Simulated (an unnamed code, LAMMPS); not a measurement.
# A ladder of settings on Mg2+ TFSI- in diglyme and a fluorinated ether (TTE) at 300 K (126 atoms)

One fixed geometry of Mg2+ TFSI- in diglyme and a fluorinated ether (TTE) at 300 K (126 atoms) is solved on a ladder of settings. A setting counts as converged where the r.m.s. difference of forces stays under 1 % of the r.m.s. force.

Main program and level: unnamed code; Kohn-Sham DFT, PBE+D3(BJ), PAW (set soft_2), plane waves.

### Step 1. The structure

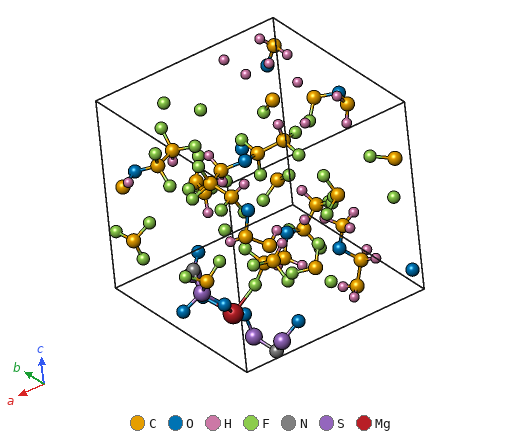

The starting structure, seen from a free direction (carbon orange, oxygen blue, hydrogen pink, fluorine green, nitrogen grey, sulfur purple, magnesium red). Bonds to atoms that aren't drawn are left out.

The cell holds 126 atoms: 30 C, 15 O, 30 H, 44 F, 2 N, 4 S and 1 Mg. Cell: a = 12.222 Å, b = 12.222 Å, c = 12.222 Å, α = 90.0°, β = 90.0°, γ = 90.0°. 1 diglyme, 4 a fluorinated ether (TTE), 1 Mg2+, 2 TFSI- placed at random, at 1.5 g/cm³; overlaps pushed apart, then 10 ps at 550 K with divalent ions of Li, Roberts, Chakravorty and Merz (J. Chem. Theory Comput. 9, 2733 (2013)); MMFF94 bonds, angles, torsions, charges and radii (Halgren, J. Comput. Chem. 17, 490 (1996)) in harmonic and 12-6 forms; charges of ions scaled by 0.8. Snapshot after 30 ps at 300 K and fixed volume.

Before any run, some limits are plain. The network of contacts between molecules at the start is that of the classical potential that made the cell, and needn't be the one that DFT or experiment would give. The density was typed from a rule of thumb and may lie off the real one at this temperature. The Brillouin zone is sampled at Γ only, in a cell whose shortest periodic width is 12 Å.

### Step 2. Making the structure

A classical potential makes the cell.

This step: classical MD, divalent ions of Li, Roberts, Chakravorty and Merz (J. Chem. Theory Comput. 9, 2733 (2013)); MMFF94 bonds, angles, torsions, charges and radii (Halgren, J. Comput. Chem. 17, 490 (1996)) in harmonic and 12-6 forms; charges of ions scaled by 0.8 (LAMMPS 22 Jul 2025 - Update 4).

File in.lmp:

```
# Mg2+ TFSI- in diglyme and a fluorinated ether (TTE)
units real
atom_style full
boundary p p p
bond_style harmonic
angle_style harmonic
dihedral_style opls
improper_style harmonic
special_bonds lj 0 0 0.5 coul 0 0 0.75
read_data data.lmp
neigh_modify delay 0 every 1 check yes one 4000
comm_modify cutoff 12.0
timestep 0.5
thermo_style custom step time temp pe press density
thermo_modify norm yes
# push overlapping molecules apart
pair_style soft 2.6
pair_coeff * * 0.0
variable a equal ramp(1,60)
fix ad all adapt 1 pair soft a * * v_a
velocity all create 550 488620 mom yes dist gaussian
fix lim all nve/limit 0.03
fix lan all langevin 550 550 50 488621 zero yes
thermo 1000
run 3000 post no
unfix ad
pair_style lj/cut/coul/long 9.0
pair_modify mix arithmetic tail yes
pair_coeff 1 1 0.0678 3.3680   # C
pair_coeff 2 2 0.0763 3.0430   # O
pair_coeff 3 3 0.0216 2.5400   # H
pair_coeff 4 4 0.0801 2.5590   # F
pair_coeff 5 5 0.0721 3.5530   # N
pair_coeff 6 6 0.2681 3.4180   # S
# [... 20 lines left out ...]
compute msd all msd com yes
thermo 7500
fix md all nvt temp 300 300 100
run 30000 post no
print "== T300: mean square displacement over the hold $(c_msd[4]:%.2f) A^2"
unfix md
uncompute msd
write_dump all custom T300.dump id type xs ys zs modify sort id
```

On the command line:

```bash
> lmp -in in.lmp -log none -nocite
```

Numbers of over 12 decimals in the logs are rounded to 6 here.

Output:

```text
LAMMPS (22 Jul 2025 - Update 4)
Reading data file ...
  orthogonal box = (0 0 0) to (12.22215 12.22215 12.22215)
  126 atoms
  orthogonal box = (0 0 0) to (12.22215 12.22215 12.22215)
  118 bonds
  213 angles
  216 dihedrals
   Step          Time           Temp          PotEng         Press         Density
         0   0              550            0.70544245    -7767.8412      1.4979983
      1000   500            473.68391      2.144636       7618.6344      1.4979983
      2000   1000           525.86294      1.822987       10625.198      1.4979983
      3000   1500           532.60859      1.9733819      6770.8115      1.4979983
PPPM initialization ...
  G vector (1/distance) = 0.30524374
  grid = 8 8 8
  estimated relative force accuracy = 2.7129579e-05
   Step          Time           Temp          PotEng         Press         Density
      3000   1500           532.60859      5.6675251      4613.2602      1.4979983
      3100   1550           532.60859      3.4437915     -289.00052      1.4979983
      3200   1600           532.60859      3.1884458     -737.81074      1.4979983
      3300   1650           532.60859      3.0433812      1406.4811      1.4979983
Minimization stats:
[... 9 lines left out ...]
WARNING: Bond/angle/dihedral extent > half of periodic box length
WARNING: Bond/angle/dihedral extent > half of periodic box length
   Step          Time           Temp          PotEng         Press         Density
      2000   1000           543.34264      4.3641815     -6330.1528      1.4979983
[... 5 lines left out ...]
WARNING: Bond/angle/dihedral extent > half of periodic box length
WARNING: Bond/angle/dihedral extent > half of periodic box length
   Step          Time           Temp          PotEng         Press         Density
[... 4 lines left out ...]
WARNING: Bond/angle/dihedral extent > half of periodic box length
WARNING: Bond/angle/dihedral extent > half of periodic box length
   Step          Time           Temp          PotEng         Press         Density
[... 2 lines left out ...]
     30000   29000          257.28174      3.2229593     -5148.8467      1.4979983
     37500   36500          311.26706      3.2009542      6430.0038      1.4979983
     45000   44000          287.95015      3.3265859      1724.1993      1.4979983
     47000   46000          264.86082      3.2433731     -6642.199       1.4979983
== T300: mean square displacement over the hold 11.50 A^2
```

The input also reads data.lmp (atoms, bonds and types; not printed here).

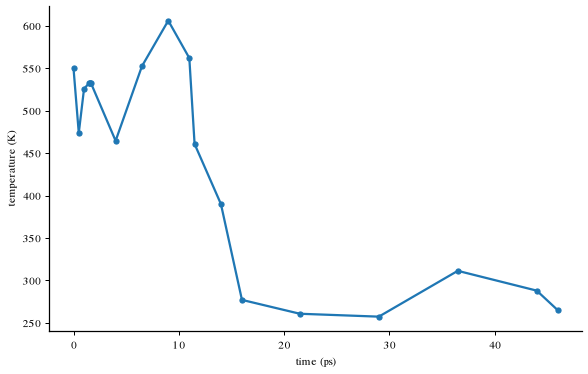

Temperature against time.

### Step 3. Plane-wave single point

The first run fixes the reference, at a cutoff of 420 eV.

File input.yaml:

```yaml
crystal:
  lattice:
    - [12.22215, 0.0, 0.0]
    - [0.0, 12.22215, 0.0]
    - [0.0, 0.0, 12.22215]
  atoms:
    - { symbol: C, position: [0.12293, 0.82809, 0.98272] }
    - { symbol: O, position: [0.21296, 0.76423, 0.94559] }
    - { symbol: C, position: [0.3017, 0.76645, 0.02183] }
    - { symbol: C, position: [0.349, 0.882, 0.03762] }
    - { symbol: O, position: [0.28778, 0.93228, 0.12912] }
    - { symbol: C, position: [0.33591, 0.03511, 0.14992] }
    - { symbol: C, position: [0.2631, 0.08988, 0.23263] }
    - { symbol: O, position: [0.30635, 0.19192, 0.26802] }
    - { symbol: C, position: [0.23145, 0.25726, 0.32683] }
    - { symbol: H, position: [0.08351, 0.7894, 0.05135] }
    - { symbol: H, position: [0.06065, 0.82386, 0.90903] }
    - { symbol: H, position: [0.14217, 0.91137, 0.98933] }
    - { symbol: H, position: [0.27132, 0.74033, 0.10103] }
    - { symbol: H, position: [0.36799, 0.71252, 0.99058] }
    - { symbol: H, position: [0.33621, 0.92627, 0.95689] }
    - { symbol: H, position: [0.43724, 0.87695, 0.05272] }
    - { symbol: H, position: [0.3313, 0.07516, 0.07067] }
    - { symbol: H, position: [0.41729, 0.02684, 0.18657] }
    - { symbol: H, position: [0.25971, 0.03975, 0.30898] }
    - { symbol: H, position: [0.18026, 0.09454, 0.20223] }
    - { symbol: H, position: [0.27991, 0.32483, 0.35618] }
    - { symbol: H, position: [0.1926, 0.21625, 0.39878] }
    - { symbol: H, position: [0.17211, 0.29219, 0.27115] }
    - { symbol: F, position: [0.2395, 0.54456, 0.5784] }
    - { symbol: C, position: [0.29806, 0.56833, 0.67142] }
    - { symbol: F, position: [0.28253, 0.48721, 0.74354] }
    - { symbol: C, position: [0.42717, 0.59482, 0.64719] }
    - { symbol: F, position: [0.48249, 0.50561, 0.59825] }
    - { symbol: F, position: [0.48881, 0.61964, 0.73593] }
    - { symbol: O, position: [0.43985, 0.68454, 0.5727] }
    - { symbol: C, position: [0.55295, 0.71636, 0.55723] }
    - { symbol: C, position: [0.56674, 0.79351, 0.45926] }
    [... 88 atom lines left out ...]
    - { symbol: O, position: [0.63782, 0.08506, 0.07414] }
    - { symbol: C, position: [0.69178, 0.05285, 0.86756] }
    - { symbol: F, position: [0.76863, 0.07014, 0.78561] }
    - { symbol: F, position: [0.59645, 0.10095, 0.8286] }
    - { symbol: F, position: [0.67253, 0.94401, 0.86791] }
    - { symbol: Mg, position: [0.83545, 0.31091, 0.10052] }
kpoints:
  mp_grid: { grid: [1, 1, 1] }
hamiltonian:
  xc: pbe
  dispersion: d3bj
scf:
  occupations: { method: fixed }
output:
  forces: true
  stress: true
  populations: true
  dos:
    method: { smearing: { sigma: 0.15 } }
    de: 0.1
    projected: { site_lists: { C: [C], F: [F], H: [H], Mg: [Mg], "N": ["N"] } }
  eigenvalues: true
  write_density: true
  write_potential: true
  volumetric_format: npy
  elf: true
```

On the command line:

```bash
> dft run input.yaml --threads 8 --pin off --max-ram 15872MiB --backend cpu --events-out ev --progress --plain --runs-dir out
```

Output:

```text
Engine: dft, aarch64-unknown-linux-gnu
Pseudopotentials: kind: paw
Pseudopotential: C, paw, valence charge 4, recommended cutoff 420 eV (normal), C.paw
Pseudopotential: O, paw, valence charge 6, recommended cutoff 420 eV (normal), O.paw
Pseudopotential: H, paw, valence charge 1, recommended cutoff 420 eV (normal), H.paw
Pseudopotential: F, paw, valence charge 7, recommended cutoff 420 eV (normal), F.paw
Pseudopotential: N, paw, valence charge 5, recommended cutoff 420 eV (normal), N.paw
Pseudopotential: S, paw, valence charge 6, recommended cutoff 420 eV (normal), S.paw
Pseudopotential: Mg, paw, valence charge 10, recommended cutoff 420 eV (normal), Mg.paw
Functional definition: PBE
  parameter kappa = 0.804
  parameter beta = 0.066725
  exchange = pbe_x(kappa = kappa, mu = beta*pi^2/3)
  correlation = pbe_c(beta = beta)
Crystal: 126 atoms, lattice volume = 1825.756 Å³
Basis set: ecut = 420 eV, 35729 PW (Γ), exchange–correlation on 180×180×180 points (8 copies of the dense FFT grid, shifted against one another)
Bands: 422, of which v1, the nominal top of the filled ones, is band 296 counted from 1 (295 counted from 0)
Symmetry: 1 space group operations
Space group: P1 (ITA 1), of the structure as read, at distance tolerance 1.2e-4 Å
k-points: 1
Non-local potential: C, projectors of the file, l = 0: 2, l = 1: 2, l = 2: 1
Non-local potential: O, projectors of the file, l = 0: 2, l = 1: 2, l = 2: 1
Non-local potential: H, projectors of the file, l = 0: 2, l = 1: 1
Non-local potential: F, projectors of the file, l = 0: 2, l = 1: 2, l = 2: 1
Non-local potential: N, projectors of the file, l = 0: 2, l = 1: 2, l = 2: 1
Non-local potential: S, projectors of the file, l = 0: 2, l = 1: 2, l = 2: 2
Non-local potential: Mg, projectors of the file, l = 0: 3, l = 1: 2, l = 2: 1
PAW form: soft (Blöchl's): semilocal exchange-correlation on the pseudo side does not see the compensation charge
PAW one-centre angular grid: C, 110 points (default); XC on 64 Gauss nodes
PAW one-centre angular grid: O, 110 points (default); XC on 64 Gauss nodes
PAW one-centre angular grid: H, 110 points (default); XC on 64 Gauss nodes
PAW one-centre angular grid: F, 110 points (default); XC on 64 Gauss nodes
PAW one-centre angular grid: N, 110 points (default); XC on 64 Gauss nodes
PAW one-centre angular grid: S, 110 points (default); XC on 64 Gauss nodes
PAW one-centre angular grid: Mg, 110 points (default); XC on 64 Gauss nodes
Initial density: superposition of atomic densities (neutral atoms: chi_scale 0, normalization atom), corrected by the library's trained network
Initial wavefunctions: pseudopotential atomic-orbital guess
Functional: x = pbe(κ = 0.804, μ = 0.219515), c = pbe(β = 0.066725)
SCF iter   1: F=—  HF=-58350.185521 eV  |F-HF|=—  |Δ(HF+E_count)|=         —  Δρ=5.86e-3  dr2=9.70e-1  ethr=1.77e-3  ⟨swp⟩=5.0  Hψ=1588  notcnv=0  defer=123
preconditioner: auto → Resta (q_TF=auto, 2.261 Å⁻¹)  ε∞=2.4  [insulator: Δε(μ)=4.966 eV  Ē_g=17.785 eV  n_scr=364 (ndim 8)  ℏωp=20.9 eV  f_vac=0.393  ε∞_Penn≈2.4]
SCF iter   2: F=—  HF=-58349.886216 eV  |F-HF|=—  |Δ(HF+E_count)|=   2.99e-1  Δρ=3.01e-3  dr2=2.58e-1  ethr=1.64e-4  ⟨swp⟩=2.0  Hψ=629  notcnv=0  defer=124
SCF iter   3: F=—  HF=-58349.812156 eV  |F-HF|=—  |Δ(HF+E_count)|=   7.41e-2  Δρ=1.70e-3  dr2=8.56e-2  ethr=4.36e-5  ⟨swp⟩=3.0  Hψ=597  notcnv=0  defer=124
SCF iter   4: F=—  HF=-58349.781025 eV  |F-HF|=—  |Δ(HF+E_count)|=   3.11e-2  Δρ=6.15e-4  dr2=1.05e-2  ethr=1.45e-5  ⟨swp⟩=2.0  Hψ=728  notcnv=0  defer=124
SCF iter   5: F=—  HF=-58349.778100 eV  |F-HF|=—  |Δ(HF+E_count)|=   2.92e-3  Δρ=4.04e-4  dr2=2.78e-3  ethr=1.77e-6  ⟨swp⟩=2.0  Hψ=551  notcnv=0  defer=124
SCF iter   6: F=—  HF=-58349.777622 eV  |F-HF|=—  |Δ(HF+E_count)|=   4.79e-4  Δρ=1.57e-4  dr2=4.34e-4  ethr=4.69e-7  ⟨swp⟩=2.0  Hψ=549  notcnv=0  defer=124
SCF iter   7: F=—  HF=-58349.777572 eV  |F-HF|=—  |Δ(HF+E_count)|=   4.94e-5  Δρ=3.98e-5  dr2=3.31e-5  ethr=7.33e-8  ⟨swp⟩=2.0  Hψ=549  notcnv=0  defer=124
SCF iter   8: F=—  HF=-58349.781978 eV  |F-HF|=—  |Δ(HF+E_count)|=   4.41e-3  Δρ=2.52e-5  dr2=1.05e-5  ethr=5.60e-9  ⟨swp⟩=2.0  Hψ=590  notcnv=0  defer=122
SCF iter   9: F=—  HF=-58349.781977 eV  |F-HF|=—  |Δ(HF+E_count)|=   5.05e-7  Δρ=6.67e-6  dr2=9.00e-7  ethr=1.78e-9  ⟨swp⟩=2.0  Hψ=569  notcnv=0  defer=123
SCF iter  10: F=—  HF=-58349.781978 eV  |F-HF|=—  |Δ(HF+E_count)|=   2.02e-7  Δρ=2.82e-6  dr2=1.60e-7  ethr=1.52e-10  ⟨swp⟩=2.0  Hψ=549  notcnv=0  defer=123
SCF iter  11: F=-58349.781978 eV  HF=-58349.781978 eV  |F-HF|=9.15e-9  |Δ(HF+E_count)|=   1.73e-8  Δρ=1.27e-6  dr2=3.09e-8  ethr=1.69e-11  ⟨swp⟩=23.0  Hψ=3955  notcnv=0
SCF 1 converged in 11 iterations: F = -58349.781978 eV  dr2 = 3.09e-8
  greatest PAW one-centre occupation: 1.000 electrons in one spin orbital (limit 2), on the Mg atom at site 125 (counted from 0), in its partial waves of l = 0
WARN: The output density's exchange-correlation potential varies sharply where the density is thin. Do not read a vacuum level from v_tot or v_xc, or from such a field of the output density. On a cell that repeats whose density bears no net charge and no dipole along the vacuum's axis use v_es (v_loc + v_h of the components); [...]
SCF converged after 11 iterations
Free energy (F): -58349.781978 eV
Harris-Foulkes:  -58349.781978 eV  (|F-HF|=9.15e-9)
Internal energy: -58349.781978 eV  (E = F + TS)
E sigma→0 (E₀):  -58349.781978 eV
Fermi energy:    0.095509 eV
--- Per-component energies (eV) ---
  E_band       = -6523.695073
  E_kinetic    = 15605.056141
  E_local      = -75703.363074  (includes V_loc(G=0)·N_el)
  E_nonlocal   = 5085.612205
  E_hartree    = 30382.113153
  E_xc         = -6824.552851
  E_vxc        = -8532.302589  (∫ρ·V_xc dr)
  E_paw        = -17130.276458  (= ΣΔE_a)
  E_vpaw       = -3743.003306  (= ΣTr[D̂ρ^β])
  E_aug_tail   = 0.086101  (compensation charges beyond the density's cutoff)
  E_ewald      = -9758.530662
  E_disp       = -5.926532  (pairwise vdW)
  E_smearing   = -0.000000  (= −TS)
  E_closure    = 0.000000  (closes the sum)
  Σ components = -58349.781978   (vs F -58349.781978, Δ=0.00e0)
--- Forces (eV/Å), atoms counted from 1 ---
  atom   1  C     -1.69736529    -1.77620424    -3.30965238
  atom   2  O      0.47153622    -0.25051304    -0.10709762
  atom   3  C      0.44490435     0.70331027    -0.48532948
  atom   4  C     -1.38291192    -0.36800809    -0.06929901
  atom   5  O      1.29227032    -1.24238089    -1.13747541
  atom   6  C     -0.74760118     0.15595301     0.33652860
  atom   7  C      0.10477056    -0.18075124     1.64113369
  atom   8  O      0.37566526    -0.06248200    -0.39271704
  atom   9  C      0.15301486    -0.29059280     0.08241007
  atom  10  H     -0.23690995     0.08367224     0.81254545
  atom  11  H      1.02181444    -0.07166573     1.54433614
  atom  12  H      0.44086202     1.63224967     0.77123866
  atom  13  H      0.06341750    -0.47766847     0.57242048
  atom  14  H     -0.54639608     0.06862520     0.11161213
[...]
atom 125  F      0.03001082     0.37111897     0.50361276
  atom 126  Mg    -0.55049427    -0.54250300     0.22261100
  max |Σ_I F_I| component: 1.04e-4 eV/Å
--- Stress (GPa, compression-positive) ---
        1.274297      -0.730559       0.014934
       -0.730559       0.155014      -0.265533
        0.014934      -0.265533       0.983375
  P = ⅓ Tr σ = 0.8042 GPa (8.042 kbar)
--- Band table (eV) ---
  k-point 0: bands = ["-75.2608", "-42.0947", "-42.0075", "-41.9794", [... 406 levels ...], "9.7452", "9.7503", "9.8126", "9.8258", "9.8675", "9.8871", "9.9442", "9.9581", "9.9860", "10.0494", "10.0953", "10.1012"]
--- Löwdin populations: 126 sites ---
  site symbol       q [e]
     0      C      4.2194
     1      O      6.3625
     2      C      4.0604
[...]
125     Mg      8.3703
  spilling = 0.012008 (of n_electrons = 592.000000)
```

The job ended after 21 s (8 threads of Arm Neoverse V1, shared host; peak memory 2.6 GiB).

The program notes that the exchange-correlation potential is rough where the density is thin.

Read from the output:

| Quantity | Value |
| --- | --- |
| free energy | -58349.7820 eV |
| free energy per atom | -463.0935 eV/atom |
| SCF cycles | 11 |
| pressure | 0.8042 GPa |
| r.m.s. force component | 0.9322 eV/Å |
| longest force | 5.511 eV/Å |
| Fermi energy | 0.09551 eV |
| gap (highest filled to lowest empty level) | 3.681 eV |
| spilling of the projection | 0.01201 |

The r.m.s. force component of 0.93 eV/Å and the pressure of 0.80 GPa set the scale for the differences below.

### Step 4. Dispersion D3(BJ)+ATM

The three-body term is added to the pairwise D3(BJ) of the reference. Such a term doesn't depend on the density, so the levels stay.

This step: Kohn-Sham DFT, PBE+D3(BJ) with three-body term, PAW (set soft_2), plane waves (unnamed code).

input.yaml, the sections that differ from step 3:

```yaml
hamiltonian:
  xc: pbe
  dispersion: d3bjatm
output:
  forces: true
  stress: true
  populations: true
  dos:
    method: { smearing: { sigma: 0.1 } }
    de: 0.1
    projected: { site_lists: { C: [C], F: [F], H: [H], Mg: [Mg], "N": ["N"] } }
  eigenvalues: true
# crystal, kpoints, scf: as in step 3
```

Output:

```text
[...]
Crystal: 126 atoms, lattice volume = 1825.756 Å³
Basis set: ecut = 420 eV, 35729 PW (Γ), exchange–correlation on 180×180×180 points (8 copies of the dense FFT grid, shifted against one another)
Bands: 422, of which v1, the nominal top of the filled ones, is band 296 counted from 1 (295 counted from 0)
Symmetry: 1 space group operations
[...]
k-points: 1
[...]
SCF iter   1: F=—  HF=-58350.002833 eV  |F-HF|=—  |Δ(HF+E_count)|=         —  Δρ=5.86e-3  dr2=9.70e-1  ethr=1.77e-3  ⟨swp⟩=5.0  Hψ=1588  notcnv=0  defer=123
[...]
SCF iter  10: F=—  HF=-58349.599290 eV  |F-HF|=—  |Δ(HF+E_count)|=   2.02e-7  Δρ=2.82e-6  dr2=1.60e-7  ethr=1.52e-10  ⟨swp⟩=2.0  Hψ=549  notcnv=0  defer=123
SCF iter  11: F=-58349.599290 eV  HF=-58349.599290 eV  |F-HF|=9.12e-9  |Δ(HF+E_count)|=   1.76e-8  Δρ=1.27e-6  dr2=3.09e-8  ethr=1.69e-11  ⟨swp⟩=18.0  Hψ=2663  notcnv=0
SCF 1 converged in 11 iterations: F = -58349.599290 eV  dr2 = 3.09e-8
[...]
SCF converged after 11 iterations
Free energy (F): -58349.599290 eV
[...]
Internal energy: -58349.599290 eV  (E = F + TS)
E sigma→0 (E₀):  -58349.599290 eV
Fermi energy:    0.095509 eV
[...]
Σ components = -58349.599290   (vs F -58349.599290, Δ=0.00e0)
--- Forces (eV/Å), atoms counted from 1 ---
  atom   1  C     -1.69618611    -1.77617097    -3.30957917
  atom   2  O      0.47228227    -0.25047020    -0.10642126
  atom   3  C      0.44505761     0.70359294    -0.48565601
  atom   4  C     -1.38270549    -0.36854635    -0.06917435
[...]
atom 126  Mg    -0.55164159    -0.54213270     0.22319375
  max |Σ_I F_I| component: 1.02e-4 eV/Å
--- Stress (GPa, compression-positive) ---
        1.308283      -0.731009       0.013729
       -0.731009       0.189696      -0.264695
        0.013729      -0.264696       1.014786
  P = ⅓ Tr σ = 0.8376 GPa (8.376 kbar)
--- Band table (eV) ---
[...]
--- Löwdin populations: 126 sites ---
  site symbol       q [e]
     0      C      4.2194
     1      O      6.3625
     2      C      4.0604
[...]
125     Mg      8.3703
  spilling = 0.012008 (of n_electrons = 592.000000)
```

Elapsed: 20 s, on 8 threads; peak memory 2.6 GiB.

Forces differ from the reference by 0.37 meV/Å r.m.s., 0.039 % of their size; the pressure by +0.033 GPa.

(Continued in part 2 of 3.)

[Logs are printed without paths, hosts, clocks, repeated set-up lines and the standing remarks that a program may print on its own settings, such as how far it seeks lower states.]

[Hosts, paths, dates, database ids (printed as entryN), source tags and the programs' standing remarks are cut or masked in the printed files.]

[The MMFF94 radii named for the starting cell were scaled by 0.96; in molecules described by MMFF94, hydrogen bound to N, O or S took a small fixed 12-6 site in their place.]
